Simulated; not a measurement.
System: YMo7.

```xyz
32
Lattice="8.1908 0.0000 0.0000 0.0000 8.1908 0.0000 0.0000 0.0000 8.1908" Properties=species:S:1:pos:R:3 pbc="T T T"
Y     4.0954    0.0000    0.0000
Y     0.0000    4.0954    0.0000
Y     0.0000    0.0000    4.0954
Y     4.0954    4.0954    4.0954
Mo    0.0000    0.0000    0.0000
Mo    4.0954    4.0954    0.0000
Mo    4.0954    0.0000    4.0954
Mo    0.0000    4.0954    4.0954
Mo    2.0477    0.0000    2.0477
Mo    6.1431    4.0954    2.0477
Mo    6.1431    0.0000    6.1431
Mo    2.0477    4.0954    6.1431
Mo    0.0000    2.0477    2.0477
Mo    4.0954    6.1431    2.0477
Mo    4.0954    2.0477    6.1431
Mo    0.0000    6.1431    6.1431
Mo    4.0954    2.0477    2.0477
Mo    0.0000    6.1431    2.0477
Mo    0.0000    2.0477    6.1431
Mo    4.0954    6.1431    6.1431
Mo    6.1431    0.0000    2.0477
Mo    2.0477    4.0954    2.0477
Mo    2.0477    0.0000    6.1431
Mo    6.1431    4.0954    6.1431
Mo    2.0477    2.0477    0.0000
Mo    6.1431    6.1431    0.0000
Mo    6.1431    2.0477    4.0954
Mo    2.0477    6.1431    4.0954
Mo    6.1431    2.0477    0.0000
Mo    2.0477    6.1431    0.0000
Mo    2.0477    2.0477    4.0954
Mo    6.1431    6.1431    4.0954
```

Space group Fm-3m; a structure generated by program, which may or may not match a known phase; computed without spin polarisation.

Level of theory: DFT PBE, scalar-relativistic, plane waves, PAW.

Q: What will maps of the valence pseudo-density and electron localisation function show?

A: Y–Mo (2.90 Å): ρ is about 0.24 e/Å³ halfway; the ELF is about 0.15 at the midpoint: no localised pair shows between them.
Mo–Mo (2.90 Å): ρ at the midpoint is about 0.29 e/Å³; the ELF is about 0.30 at the midpoint.
Bader's partition of the density gives Y +1.15 and Mo −0.19 to −0.02 e.

Q: Does the calculation make it a metal, or give it a gap?

A: It is gapless in this calculation (a metal or semimetal).

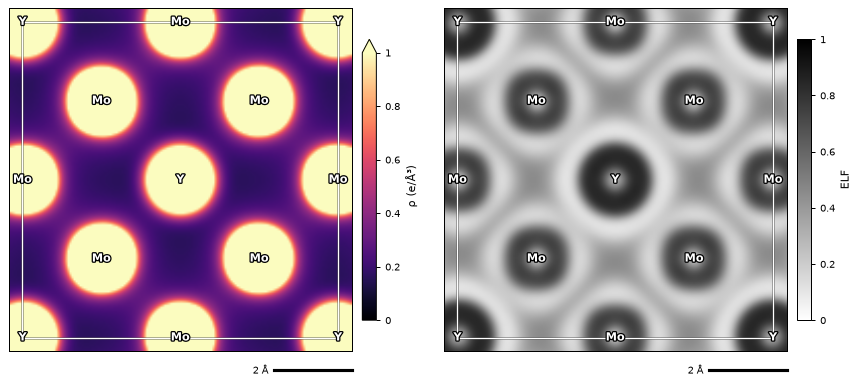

Computed valence pseudo-density and electron localisation function on the (001) plane of the conventional cell, in this order. 

The PBE single point behind this (8 atoms in its input) took 58 s (wall time) on one thread of Intel Xeon Platinum 8488C (Sapphire Rapids), with a peak memory of 0.8 GiB. The command was `dft run input.yaml --threads 1 --pin off --max-ram 2560MiB --backend cpu --events-out ev --progress --plain --runs-dir out`. The host was shared with other jobs. The program was a development build.
